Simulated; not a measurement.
**What do other settings change for liquid Na2CO3 at 1140 K (114 atoms)?**

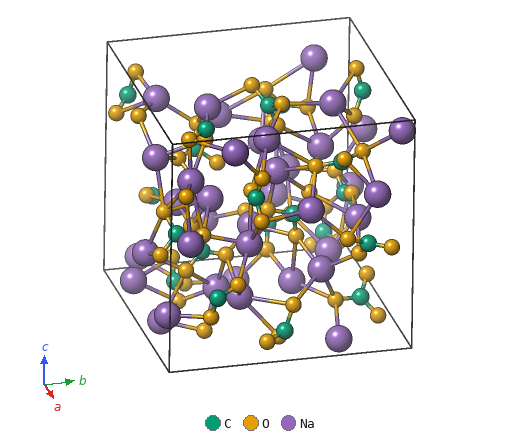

The cell (carbon teal, oxygen orange, sodium purple). Some periodic images of atoms are drawn too.

Density of this cell: 1.97 g/cm³. The cell holds 114 atoms: 19 C, 57 O and 38 Na. Cell: a = 11.929 Å, b = 11.929 Å, c = 11.929 Å, α = 90.0°, β = 90.0°, γ = 90.0°. 38 Na+, 19 CO3 2- placed at random, at 1.97 g/cm³; overlaps pushed apart, then 10 ps at 1540 K with harmonic planar carbonate ions with charges +1 on C and -1 on O; Joung-Cheatham ions (J. Phys. Chem. B 112, 9020 (2008)); charges of ions scaled by 0.8. Snapshot after 20 ps at 1140 K and fixed volume. The starting density is a measured one.

Geometry: as built.

Reference run: Kohn-Sham DFT, PBE, PAW (set soft_2), plane waves, cutoff 420 eV, Γ point, fixed occupations.

| Quantity | Value |
| --- | --- |
| r.m.s. force component | 2.384 eV/Å |
| pressure | 5.547 GPa |
| gap (highest filled to lowest empty level) | 1.067 eV |
| SCF cycles | 10 |
| time | 13 s on 8 threads of Intel Xeon Platinum 8488C (Sapphire Rapids), shared host |

**Question.** The same geometry is run again with each of these changes. How far do the results move, and how long does each run take?
- functional HSE06
- cutoff 200 eV
- support functions low
- dispersion D3(BJ)
- k-mesh 2×2×2
- spin polarised
- cutoff 300 eV
- functional BLYP
- scf.algorithm = "direct_min" and scf.occupations.method = "tetrahedron_uncorrected"

Differences are against the plane-wave reference (Kohn-Sham DFT, PBE, PAW (set soft_2), plane waves), whose r.m.s. force component is 2.38 eV/Å. Energies are set beside the reference only for runs with its functional, potentials and electron count. The program adds a Pulay correction for the finite basis to its stress, so pressure follows the cutoff otherwise than in a code without one. Times are for 8 threads of Intel Xeon Platinum 8488C (Sapphire Rapids), shared host. The reference's time includes ELF and grids, which some other runs skip.

```tsv
run	Δ force, r.m.s. (meV/Å)	share of r.m.s. force (%)	Δ energy (meV/atom)	Δ pressure (GPa)	Δ gap (eV)	cycles	time	host memory (GiB)
reference	-	-	-	-	-	10	13 s	2.5
functional HSE06	428	18.0	-	-3.01	1.54	19	3.3 min	6.3
cutoff 200 eV	640	26.8	4365	-3.77	-0.174	12	6.7 s	1.2
support functions low	5.68	0.238	-5.17	-0.0215	0.0015	14	1.7 min	4.6
dispersion D3(BJ)	4.14	0.174	-	-1.27	0	10	14 s	2.5
k-mesh 2×2×2	1.42	0.0595	-0.233	7.0e-4	0.0059	10	2.3 min	12
spin polarised §	0.019	8.0e-4	0	0	1.0e-4	14	20 s	2.8
cutoff 300 eV	115	4.83	277	0.550	-0.0175	11	12 s	1.7
functional BLYP	73.6	3.09	-	0.870	0.0188	11	14 s	2.5
scf.algorithm = "direct_min" and scf.occupations.method = "tetrahedron_uncorrected"	0.018	7.0e-4	0	0	0	7	48 s	3.0
```

§ No starting moments were typed, so this run doesn't test for magnetism.

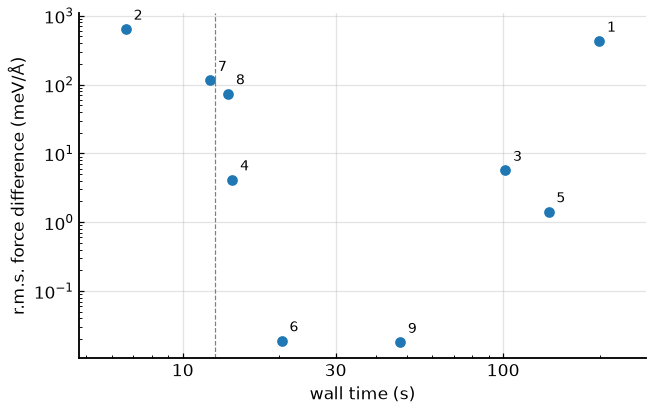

Force difference from the reference against wall time; the dashed line marks the reference's time. Points: 1 functional HSE06; 2 cutoff 200 eV; 3 support functions low; 4 dispersion D3(BJ); 5 k-mesh 2×2×2; 6 spin polarised; 7 cutoff 300 eV; 8 functional BLYP; 9 scf.algorithm = "direct_min" and scf.occupations.method = "tetrahedron_uncorrected".

Among the changes of functional, dispersion, potentials or spin set against this reference that can be judged, functional HSE06 moves the forces most, by 428 meV/Å r.m.s. (18 %). Left aside, for changing more than the model or being in doubt: spin polarised (0.019 meV/Å). Among numerical settings the force difference runs from 0.018 meV/Å (scf.algorithm = "direct_min" and scf.occupations.method = "tetrahedron_uncorrected") to 640 meV/Å (cutoff 200 eV). At 114 atoms the run with support functions low takes roughly 8.1 times the time of plane waves (whose run also made extra analyses, so the like-for-like ratio is larger), in 14 SCF cycles against 10. Differences between support functions and plane waves include what basis error the plane-wave run still has. The gap changes by +1.54 eV with HSE06. 

[Logs are printed without paths, hosts, clocks, repeated set-up lines and the standing remarks that a program may print on its own settings, such as how far it seeks lower states.]

[Hosts, paths, dates, database ids (printed as entryN), source tags and the programs' standing remarks are cut or masked in the printed files.]
